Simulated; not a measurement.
Run report: P₈F, geometry relaxation (part 1 of 2)

- system: P₈F (slab, 9 atoms in the cell)
- method: DFT PBE+D3(BJ), scalar-relativistic, plane waves, PAW, no spin polarisation

The structure derives from an entry of the Crystallography Open Database. The input holds or restrains some coordinates. Forces given for the steps count only the free coordinates. It belongs to a series of runs on one base structure; here: F over the place (0/4, 3/4) of the surface cell, its height relaxed. Figures and captions count atoms from 1; the log counts them from 0 in places.

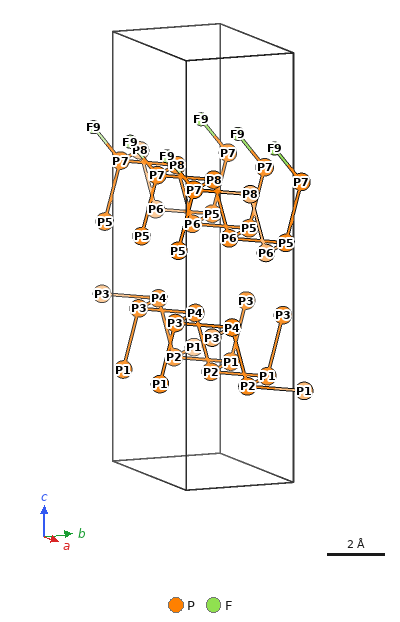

**Figure 1.** The starting structure (ball-and-stick view of the 2 × 1 repeat of the cell, with the vacuum cut short, seen slightly off an axis; neighbours outside the cell are drawn fainter; atoms are numbered from 1 in the order of the input). An atom can appear more than once, as a periodic image. Near neighbours in the periodic cell (some may lie outside the picture): P has 3 P at 2.22 to 2.25 Å; P has 1 F at 1.65 Å and 3 P at 2.22 to 2.25 Å; F has 1 P at 1.65 Å.

**Results in brief**

- outcome: converged under the restraints of the input
- electrons treated: 47
- free energy: −6854.8335 eV
- work function, top face: 5.39 eV
- work function, bottom face: 4.46 eV
- Fermi energy: 0.546 eV
- gap on the k-point mesh: none (metallic)
- final volume: 363.61 Å³
- work function (upper face): 5.39 eV
- largest force (length of the vector) at the end, held atoms and coordinates included: 1.098 eV/Å
- hardware: 1 thread of an Arm (aarch64) CPU, shared host
- wall time: 4.9 min
- peak memory: 0.55 GiB

**Notes**

Warnings of the run: the exchange-correlation potential is rough where the density is thin. The cell holds an odd number of electrons but the run has no spin polarisation, so a band is left half filled.

**Input file**
```yaml
crystal:
  lattice:
    - [3.3225242949, 0.0, 0.0]
    - [0.0, 4.1668621241, 0.0]
    - [0.0, 0.0, 26.2641153213]
  atoms:
    - { symbol: P, position: [0.5, 0.9280971978, 0.3236354964] }
    - { symbol: P, position: [0.0, 0.5719028022, 0.3236354964] }
    - { symbol: P, position: [0.5, 0.0719028022, 0.4061950995] }
    - { symbol: P, position: [0.0, 0.4280971978, 0.4061950995] }
    - { symbol: P, position: [0.0, 0.9278178114, 0.5173263512] }
    - { symbol: P, position: [0.5, 0.5721821886, 0.5173263512] }
    - { symbol: P, position: [0.0, 0.073235927, 0.5997013589] }
    - { symbol: P, position: [0.5, 0.426764073, 0.5997013589] }
    - { symbol: F, position: [0.0, 0.823235927, 0.6484370572] }
basis:
  ecutwfc: 420
kpoints:
  mp_grid: { grid: [9, 7, 1] }
hamiltonian:
  xc: pbe
  dispersion: d3bj
scf:
  occupations: { method: gaussian, width: 0.1 }
output:
  forces: true
  eigenvalues: true
  write_density: true
  write_potential: true
  elf: true
  volumetric_format: npy
relax:
  adjacent_minimum: "off"
  f_tol: 0.02
  max_steps: 25
  constraints: [{ sites: [0, 1, 2, 3, 4, 5, 6, 7] }, { site: 8, fix: xy }]
efield:
  axis: 3
  dipole_correction: true
  ramp_width: 0.04
```

Command:
```bash
dft run input.yaml --threads 1 --pin off --max-ram 3072MiB --backend cpu --events-out ev --progress --plain --runs-dir out
```

**The program's output**
```
Engine: dft, aarch64-unknown-linux-gnu
Pseudopotentials: kind: paw
Pseudopotential: P, paw, valence charge 5, recommended cutoff 420 eV (normal), P.paw
Pseudopotential: F, paw, valence charge 7, recommended cutoff 420 eV (normal), F.paw
Functional definition: PBE
  parameter kappa = 0.804
  parameter beta = 0.06672455060314922
  exchange = pbe_x(kappa = kappa, mu = beta*pi^2/3)
  correlation = pbe_c(beta = beta)
Crystal: 9 atoms, lattice volume = 363.614 Å³
Basis set: ecut = 420 eV, 7065 PW (Γ), exchange–correlation on 48×60×360 points (8 copies of the dense FFT grid, shifted against one another)
Bands: 33, of which v1, the nominal top of the filled ones, is band 24 counted from 1 (23 counted from 0)
Symmetry: 2 space group operations
Space group: Pm (ITA 6), of the structure as read, at distance tolerance 7.1e-5 Å
k-points: 20 of 63 (time reversal used)
Non-local potential: P, projectors of the file, l = 0: 2, l = 1: 2, l = 2: 2
Non-local potential: F, projectors of the file, l = 0: 2, l = 1: 2, l = 2: 1
PAW form: soft (Blöchl's): semilocal exchange-correlation on the pseudo side does not see the compensation charge
PAW one-centre angular grid: P, 110 points (default); XC on 64 Gauss nodes
PAW one-centre angular grid: F, 110 points (default); XC on 64 Gauss nodes
Initial density: superposition of atomic densities (neutral atoms: chi_scale 0, normalization atom), corrected by the library's trained network
Initial wavefunctions: pseudopotential atomic-orbital guess
Functional: x = pbe(κ = 0.804, μ = 0.2195149727645171), c = pbe(β = 0.06672455060314922)
SCF iter   1: F=—  HF=-6854.780402 eV  |F-HF|=—  |Δ(HF+E_count)|=         —  Δρ=3.98e-3  dr2=7.31e-2  ethr=1.77e-3  p=-0.033 e·Å  D=-1.66e-2 V/Å  ΔV_dip=0.44 eV  dr2_dipole=8.06e-3  V_vac-E_F(+/−)=4.66/4.23 eV  ⟨swp⟩=10.3  Hψ=4587  notcnv=0
efield: sawtooth ramp at fractional position 0.9660 (placed from the atoms, in the widest stretch of the axis that holds none; the zero of the levels goes with the place), width 0.0400; the density the first Hamiltonian is built on has a dipole p = -0.033 e·Å; the dipole correction subtracts the counter field D = -1.66e-2 V/Å, which shifts the + side's vacuum level by +0.44 eV against the − side's; the planar-averaged density in the ramp window peaks in size at 4.1e-6 e/Å³
preconditioner: auto → LDOS  [metal: Δε(μ)=0.026 eV  Ē_g=9.296 eV  σ=0.100 eV  W_gap=0.14  n_scr=44 (ndim 8)  ℏωp=13.1 eV  f_vac=0.556  D(μ)=5.07/eV (n_scr^D=22)  β→1.0]
SCF iter   2: F=—  HF=-6854.768369 eV  |F-HF|=—  |Δ(HF+E_count)|=   1.20e-2  Δρ=2.04e-3  dr2=2.63e-2  ethr=1.55e-4  p=-0.009 e·Å  D=-4.73e-3 V/Å  ΔV_dip=0.12 eV  dr2_dipole=1.87e-3  V_vac-E_F(+/−)=4.59/4.47 eV  ⟨swp⟩=2.0  Hψ=1326  notcnv=0  defer=37
SCF iter   3: F=—  HF=-6854.765138 eV  |F-HF|=—  |Δ(HF+E_count)|=   3.23e-3  Δρ=8.87e-4  dr2=6.42e-3  ethr=5.59e-5  p=-0.011 e·Å  D=-5.49e-3 V/Å  ΔV_dip=0.14 eV  dr2_dipole=7.30e-5  V_vac-E_F(+/−)=4.58/4.43 eV  ⟨swp⟩=2.0  Hψ=977  notcnv=0  defer=37
SCF iter   4: F=—  HF=-6854.764554 eV  |F-HF|=—  |Δ(HF+E_count)|=   5.85e-4  Δρ=4.94e-4  dr2=1.60e-3  ethr=1.37e-5  p=-0.006 e·Å  D=-3.00e-3 V/Å  ΔV_dip=0.08 eV  dr2_dipole=5.67e-5  V_vac-E_F(+/−)=4.55/4.47 eV  ⟨swp⟩=2.5  Hψ=1048  notcnv=0  defer=28
SCF iter   5: F=—  HF=-6854.764474 eV  |F-HF|=—  |Δ(HF+E_count)|=   8.00e-5  Δρ=2.61e-4  dr2=5.96e-4  ethr=3.41e-6  p=-0.005 e·Å  D=-2.37e-3 V/Å  ΔV_dip=0.06 eV  dr2_dipole=1.42e-5  V_vac-E_F(+/−)=4.53/4.46 eV  ⟨swp⟩=2.1  Hψ=999  notcnv=0  defer=16
SCF iter   6: F=—  HF=-6854.764389 eV  |F-HF|=—  |Δ(HF+E_count)|=   8.44e-5  Δρ=8.42e-5  dr2=9.11e-5  ethr=1.27e-6  p=-0.004 e·Å  D=-1.79e-3 V/Å  ΔV_dip=0.05 eV  dr2_dipole=1.71e-5  V_vac-E_F(+/−)=4.52/4.47 eV  ⟨swp⟩=2.4  Hψ=942  notcnv=0  defer=12
SCF iter   7: F=—  HF=-6854.764389 eV  |F-HF|=—  |Δ(HF+E_count)|=   1.65e-7  Δρ=4.10e-5  dr2=2.52e-5  ethr=1.94e-7  p=-0.004 e·Å  D=-1.96e-3 V/Å  ΔV_dip=0.05 eV  dr2_dipole=3.80e-6  V_vac-E_F(+/−)=4.52/4.47 eV  ⟨swp⟩=2.1  Hψ=944  notcnv=0  defer=12
SCF iter   8: F=-6854.764385 eV  HF=-6854.764390 eV  |F-HF|=4.60e-6  |Δ(HF+E_count)|=   5.62e-7  Δρ=1.96e-5  dr2=6.16e-6  ethr=2.13e-8  p=-0.004 e·Å  D=-2.08e-3 V/Å  ΔV_dip=0.05 eV  dr2_dipole=9.29e-7  V_vac-E_F(+/−)=4.52/4.46 eV  ⟨swp⟩=21.4  Hψ=7853  notcnv=0
SCF 1 converged in 8 iterations: F = -6854.764385 eV  dr2 = 6.16e-6
  Residual-converged pass: ⟨swp⟩=1.1  Hψ=743  notcnv=0  max |occ|·‖R‖ = 7.0e-9 eV (tolerance 1.0e-8 eV)  dr2=6.16e-6  dr2_onsite=3.35e-8  max |Δocc| = 1.8e-10
  greatest PAW one-centre occupation: 0.938 electrons in one spin orbital (limit 2), on the F atom at site 8 (counted from 0), in its partial waves of l = 0
relax step   1: F+E_penalty+E_count = -6854.76438539 eV  Δ(F+E_penalty+E_count) = +0.000e0 eV  max|allowed force component| = 1.151e0 eV/Å  Δτ_max = 0.0000 Å  (8 SCF iters, dr2 threshold 1.00e-5 eV, accepted)
Initial density: handed on by an earlier stage of this run
Initial wavefunctions: those handed on with the density
iter 1 solved again at ethr=2.67e-5 eV; its pass at ethr=3.10e-3 eV (dr2=1.25e-2 eV) is discarded
SCF iter   1: F=—  HF=-6854.792109 eV  |F-HF|=—  |Δ(HF+E_count)|=         —  Δρ=1.37e-3  dr2=1.28e-2  ethr=2.67e-5  p=-0.004 e·Å  D=-2.08e-3 V/Å  ΔV_dip=0.05 eV  dr2_dipole=4.60e-3  V_vac-E_F(+/−)=4.56/4.51 eV  ⟨swp⟩=2.0  Hψ=2099  notcnv=0  defer=40
efield: sawtooth ramp at fractional position 0.9660 (handed on by an earlier solve), width 0.0400; the density the first Hamiltonian is built on has a dipole p = -0.004 e·Å; the dipole correction subtracts the counter field D = -2.08e-3 V/Å, which shifts the + side's vacuum level by +0.05 eV against the − side's; the planar-averaged density in the ramp window peaks in size at 6.1e-7 e/Å³
preconditioner: auto → LDOS  [metal: Δε(μ)=0.018 eV  Ē_g=9.285 eV  σ=0.100 eV  W_gap=0.10  n_scr=44 (ndim 8)  ℏωp=13.1 eV  f_vac=0.555  D(μ)=5.13/eV (n_scr^D=22)  β→1.0]
SCF iter   2: F=—  HF=-6854.789660 eV  |F-HF|=—  |Δ(HF+E_count)|=   2.45e-3  Δρ=6.95e-4  dr2=3.78e-3  ethr=2.67e-5  p=-0.011 e·Å  D=-5.34e-3 V/Å  ΔV_dip=0.14 eV  dr2_dipole=1.33e-3  V_vac-E_F(+/−)=4.63/4.49 eV  ⟨swp⟩=2.1  Hψ=926  notcnv=0  defer=40
SCF iter   3: F=—  HF=-6854.790241 eV  |F-HF|=—  |Δ(HF+E_count)|=   5.80e-4  Δρ=4.73e-4  dr2=1.95e-3  ethr=8.04e-6  p=-0.013 e·Å  D=-6.71e-3 V/Å  ΔV_dip=0.18 eV  dr2_dipole=5.65e-4  V_vac-E_F(+/−)=4.65/4.48 eV  ⟨swp⟩=2.0  Hψ=728  notcnv=0  defer=40
SCF iter   4: F=—  HF=-6854.789996 eV  |F-HF|=—  |Δ(HF+E_count)|=   2.45e-4  Δρ=2.42e-4  dr2=2.15e-4  ethr=4.16e-6  p=-0.016 e·Å  D=-8.15e-3 V/Å  ΔV_dip=0.21 eV  dr2_dipole=2.01e-5  V_vac-E_F(+/−)=4.68/4.46 eV  ⟨swp⟩=1.9  Hψ=649  notcnv=0  defer=40
SCF iter   5: F=—  HF=-6854.790236 eV  |F-HF|=—  |Δ(HF+E_count)|=   2.40e-4  Δρ=1.38e-4  dr2=6.51e-5  ethr=4.57e-7  p=-0.017 e·Å  D=-8.33e-3 V/Å  ΔV_dip=0.22 eV  dr2_dipole=4.47e-7  V_vac-E_F(+/−)=4.68/4.46 eV  ⟨swp⟩=2.5  Hψ=951  notcnv=0  defer=40
SCF iter   6: F=-6854.790297 eV  HF=-6854.790289 eV  |F-HF|=8.26e-6  |Δ(HF+E_count)|=   5.27e-5  Δρ=7.77e-5  dr2=2.87e-5  ethr=1.39e-7  p=-0.017 e·Å  D=-8.35e-3 V/Å  ΔV_dip=0.22 eV  dr2_dipole=4.68e-7  V_vac-E_F(+/−)=4.68/4.46 eV  ⟨swp⟩=21.3  Hψ=7991  notcnv=0
SCF 2 converged in 6 iterations: F = -6854.790297 eV  dr2 = 2.87e-5
relax step   2: F+E_penalty+E_count = -6854.79029708 eV  Δ(F+E_penalty+E_count) = -2.591e-2 eV  max|allowed force component| = 8.826e-1 eV/Å  Δτ_max = 0.0256 Å  (6 SCF iters, dr2 threshold 8.28e-5 eV, accepted)
iter 1 solved again at ethr=3.42e-4 eV; its pass at ethr=3.10e-3 eV (dr2=1.61e-1 eV) is discarded
SCF iter   1: F=—  HF=-6854.855961 eV  |F-HF|=—  |Δ(HF+E_count)|=         —  Δρ=4.77e-3  dr2=1.68e-1  ethr=3.42e-4  p=-0.017 e·Å  D=-8.35e-3 V/Å  ΔV_dip=0.22 eV  dr2_dipole=5.98e-2  V_vac-E_F(+/−)=4.83/4.61 eV  ⟨swp⟩=1.8  Hψ=2501  notcnv=0  defer=53
efield: sawtooth ramp at fractional position 0.9660 (handed on by an earlier solve), width 0.0400; the density the first Hamiltonian is built on has a dipole p = -0.017 e·Å; the dipole correction subtracts the counter field D = -8.35e-3 V/Å, which shifts the + side's vacuum level by +0.22 eV against the − side's; the planar-averaged density in the ramp window peaks in size at 6.2e-7 e/Å³
preconditioner: auto → LDOS  [metal: Δε(μ)=0.055 eV  Ē_g=9.205 eV  σ=0.100 eV  W_gap=0.30  n_scr=44 (ndim 8)  ℏωp=13.1 eV  f_vac=0.554  D(μ)=4.51/eV (n_scr^D=12)  β→1.0]
SCF iter   2: F=—  HF=-6854.828636 eV  |F-HF|=—  |Δ(HF+E_count)|=   2.73e-2  Δρ=2.73e-3  dr2=4.23e-2  ethr=3.42e-4  p=-0.042 e·Å  D=-2.09e-2 V/Å  ΔV_dip=0.55 eV  dr2_dipole=1.31e-2  V_vac-E_F(+/−)=5.08/4.53 eV  ⟨swp⟩=2.1  Hψ=996  notcnv=0  defer=53
SCF iter   3: F=—  HF=-6854.832909 eV  |F-HF|=—  |Δ(HF+E_count)|=   4.27e-3  Δρ=2.00e-3  dr2=2.71e-2  ethr=9.00e-5  p=-0.051 e·Å  D=-2.52e-2 V/Å  ΔV_dip=0.66 eV  dr2_dipole=6.83e-3  V_vac-E_F(+/−)=5.16/4.49 eV  ⟨swp⟩=2.0  Hψ=981  notcnv=0  defer=53
SCF iter   4: F=—  HF=-6854.829582 eV  |F-HF|=—  |Δ(HF+E_count)|=   3.33e-3  Δρ=9.83e-4  dr2=3.51e-3  ethr=5.76e-5  p=-0.060 e·Å  D=-2.99e-2 V/Å  ΔV_dip=0.79 eV  dr2_dipole=2.24e-4  V_vac-E_F(+/−)=5.24/4.45 eV  ⟨swp⟩=1.9  Hψ=714  notcnv=0  defer=53
SCF iter   5: F=—  HF=-6854.831856 eV  |F-HF|=—  |Δ(HF+E_count)|=   2.27e-3  Δρ=5.46e-4  dr2=9.59e-4  ethr=7.47e-6  p=-0.062 e·Å  D=-3.09e-2 V/Å  ΔV_dip=0.81 eV  dr2_dipole=1.22e-7  V_vac-E_F(+/−)=5.26/4.45 eV  ⟨swp⟩=2.1  Hψ=746  notcnv=0  defer=53
SCF iter   6: F=—  HF=-6854.832257 eV  |F-HF|=—  |Δ(HF+E_count)|=   4.01e-4  Δρ=2.44e-4  dr2=3.45e-4  ethr=2.04e-6  p=-0.062 e·Å  D=-3.07e-2 V/Å  ΔV_dip=0.81 eV  dr2_dipole=9.31e-6  V_vac-E_F(+/−)=5.26/4.45 eV  ⟨swp⟩=2.1  Hψ=898  notcnv=0  defer=53
SCF iter   7: F=—  HF=-6854.832411 eV  |F-HF|=—  |Δ(HF+E_count)|=   1.54e-4  Δρ=9.59e-5  dr2=4.80e-5  ethr=7.34e-7  p=-0.061 e·Å  D=-3.06e-2 V/Å  ΔV_dip=0.80 eV  dr2_dipole=9.64e-7  V_vac-E_F(+/−)=5.26/4.46 eV  ⟨swp⟩=2.1  Hψ=937  notcnv=0  defer=53
SCF iter   8: F=-6854.832428 eV  HF=-6854.832428 eV  |F-HF|=4.27e-7  |Δ(HF+E_count)|=   1.73e-5  Δρ=3.99e-5  dr2=1.19e-5  ethr=1.02e-7  p=-0.061 e·Å  D=-3.05e-2 V/Å  ΔV_dip=0.80 eV  dr2_dipole=3.61e-8  V_vac-E_F(+/−)=5.26/4.46 eV  ⟨swp⟩=22.3  Hψ=8469  notcnv=0
SCF 3 converged in 8 iterations: F = -6854.832428 eV  dr2 = 1.19e-5
  greatest PAW one-centre occupation: 0.937 electrons in one spin orbital (limit 2), on the F atom at site 8 (counted from 0), in its partial waves of l = 0
relax step   3: F+E_penalty+E_count = -6854.83242804 eV  Δ(F+E_penalty+E_count) = -4.213e-2 eV  max|allowed force component| = 1.281e-1 eV/Å  Δτ_max = 0.0867 Å  (8 SCF iters, dr2 threshold 4.87e-5 eV, accepted)
SCF iter   1: F=—  HF=-6854.834583 eV  |F-HF|=—  |Δ(HF+E_count)|=         —  Δρ=1.05e-3  dr2=7.84e-3  ethr=1.60e-4  p=-0.061 e·Å  D=-3.05e-2 V/Å  ΔV_dip=0.80 eV  dr2_dipole=2.95e-3  V_vac-E_F(+/−)=5.29/4.49 eV  ⟨swp⟩=2.0  Hψ=1340  notcnv=0  defer=21
efield: sawtooth ramp at fractional position 0.9660 (handed on by an earlier solve), width 0.0400; the density the first Hamiltonian is built on has a dipole p = -0.061 e·Å; the dipole correction subtracts the counter field D = -3.05e-2 V/Å, which shifts the + side's vacuum level by +0.80 eV against the − side's; the planar-averaged density in the ramp window peaks in size at 1.1e-6 e/Å³
preconditioner: auto → LDOS  [metal: Δε(μ)=0.025 eV  Ē_g=9.148 eV  σ=0.100 eV  W_gap=0.14  n_scr=44 (ndim 8)  ℏωp=13.1 eV  f_vac=0.553  D(μ)=4.88/eV (n_scr^D=18)  β→1.0]
SCF iter   2: F=—  HF=-6854.832914 eV  |F-HF|=—  |Δ(HF+E_count)|=   1.67e-3  Δρ=5.93e-4  dr2=2.33e-3  ethr=1.67e-5  p=-0.067 e·Å  D=-3.33e-2 V/Å  ΔV_dip=0.88 eV  dr2_dipole=7.71e-4  V_vac-E_F(+/−)=5.35/4.47 eV  ⟨swp⟩=2.0  Hψ=1076  notcnv=0  defer=23
SCF iter   3: F=—  HF=-6854.833312 eV  |F-HF|=—  |Δ(HF+E_count)|=   3.98e-4  Δρ=4.53e-4  dr2=1.36e-3  ethr=4.95e-6  p=-0.069 e·Å  D=-3.44e-2 V/Å  ΔV_dip=0.90 eV  dr2_dipole=3.60e-4  V_vac-E_F(+/−)=5.37/4.47 eV  ⟨swp⟩=2.2  Hψ=916  notcnv=0  defer=23
SCF iter   4: F=—  HF=-6854.833171 eV  |F-HF|=—  |Δ(HF+E_count)|=   1.41e-4  Δρ=2.34e-4  dr2=2.08e-4  ethr=2.90e-6  p=-0.071 e·Å  D=-3.56e-2 V/Å  ΔV_dip=0.93 eV  dr2_dipole=9.89e-6  V_vac-E_F(+/−)=5.39/4.45 eV  ⟨swp⟩=2.2  Hψ=872  notcnv=0  defer=23
SCF iter   5: F=—  HF=-6854.833410 eV  |F-HF|=—  |Δ(HF+E_count)|=   2.39e-4  Δρ=1.47e-4  dr2=8.85e-5  ethr=4.42e-7  p=-0.072 e·Å  D=-3.56e-2 V/Å  ΔV_dip=0.94 eV  dr2_dipole=1.23e-6  V_vac-E_F(+/−)=5.39/4.46 eV  ⟨swp⟩=2.0  Hψ=894  notcnv=0  defer=23
SCF iter   6: F=—  HF=-6854.833473 eV  |F-HF|=—  |Δ(HF+E_count)|=   6.27e-5  Δρ=8.77e-5  dr2=3.35e-5  ethr=1.88e-7  p=-0.072 e·Å  D=-3.57e-2 V/Å  ΔV_dip=0.94 eV  dr2_dipole=7.29e-7  V_vac-E_F(+/−)=5.39/4.45 eV  ⟨swp⟩=2.0  Hψ=891  notcnv=0  defer=23
SCF iter   7: F=—  HF=-6854.833509 eV  |F-HF|=—  |Δ(HF+E_count)|=   3.64e-5  Δρ=3.16e-5  dr2=6.03e-6  ethr=7.13e-8  p=-0.072 e·Å  D=-3.56e-2 V/Å  ΔV_dip=0.94 eV  dr2_dipole=2.94e-7  V_vac-E_F(+/−)=5.39/4.46 eV  ⟨swp⟩=2.1  Hψ=917  notcnv=0  defer=23
iter 8 did not close the SCF: its close was put off until two iterations running show no level that it waits for move by more than its bar (scf_convergence_deferred on its scf_iter line)
SCF iter   8: F=-6854.833514 eV  HF=-6854.833513 eV  |F-HF|=7.05e-7  |Δ(HF+E_count)|=   4.04e-6  Δρ=1.01e-5  dr2=6.52e-7  ethr=2.18e-9  p=-0.072 e·Å  D=-3.56e-2 V/Å  ΔV_dip=0.94 eV  dr2_dipole=1.81e-8  V_vac-E_F(+/−)=5.39/4.46 eV  ⟨swp⟩=18.2  Hψ=7091  notcnv=0
SCF iter   9: F=-6854.833514 eV  HF=-6854.833514 eV  |F-HF|=3.72e-7  |Δ(HF+E_count)|=   5.64e-7  Δρ=4.66e-6  dr2=2.26e-7  ethr=1.39e-9  p=-0.072 e·Å  D=-3.57e-2 V/Å  ΔV_dip=0.94 eV  dr2_dipole=1.44e-11  V_vac-E_F(+/−)=5.39/4.46 eV  ⟨swp⟩=10.2  Hψ=5516  notcnv=0
SCF 4 converged in 9 iterations: F = -6854.833514 eV  dr2 = 2.26e-7
relax step   4: F+E_penalty+E_count = -6854.83351416 eV  Δ(F+E_penalty+E_count) = -1.086e-3 eV  max|allowed force component| = 7.773e-3 eV/Å  Δτ_max = 0.0183 Å  (9 SCF iters, dr2 threshold 1.03e-6 eV, accepted)
iter 1 solved again at ethr=4.80e-10 eV; its pass at ethr=3.10e-3 eV (dr2=2.26e-7 eV) is discarded
SCF iter   1: F=—  HF=-6854.833574 eV  |F-HF|=—  |Δ(HF+E_count)|=         —  Δρ=4.67e-6  dr2=2.25e-7  ethr=4.80e-10  p=-0.072 e·Å  D=-3.57e-2 V/Å  ΔV_dip=0.94 eV  dr2_dipole=6.22e-12  V_vac-E_F(+/−)=5.39/4.46 eV  ⟨swp⟩=1.0  Hψ=1800  notcnv=0
efield: sawtooth ramp at fractional position 0.9660 (handed on by an earlier solve), width 0.0400; the density the first Hamiltonian is built on has a dipole p = -0.072 e·Å; the dipole correction subtracts the counter field D = -3.57e-2 V/Å, which shifts the + side's vacuum level by +0.94 eV against the − side's; the planar-averaged density in the ramp window peaks in size at 9.4e-7 e/Å³
preconditioner: auto → LDOS  [metal: Δε(μ)=0.022 eV  Ē_g=9.139 eV  σ=0.100 eV  W_gap=0.12  n_scr=44 (ndim 8)  ℏωp=13.1 eV  f_vac=0.553  D(μ)=5.00/eV (n_scr^D=18)  β→1.0]
SCF iter   2: F=-6854.833514 eV  HF=-6854.833514 eV  |F-HF|=1.77e-7  |Δ(HF+E_count)|=   6.00e-5  Δρ=3.62e-6  dr2=9.09e-8  ethr=2.13e-10  p=-0.072 e·Å  D=-3.57e-2 V/Å  ΔV_dip=0.94 eV  dr2_dipole=2.78e-9  V_vac-E_F(+/−)=5.39/4.46 eV  ⟨swp⟩=9.8  Hψ=5455  notcnv=0
SCF 5 converged in 2 iterations: F = -6854.833514 eV  dr2 = 9.09e-8
relax step   5: F+E_penalty+E_count = -6854.83351425 eV  Δ(F+E_penalty+E_count) = -9.641e-8 eV  max|allowed force component| = 7.850e-3 eV/Å  Δτ_max = 0.0000 Å  (2 SCF iters, accepted)
```
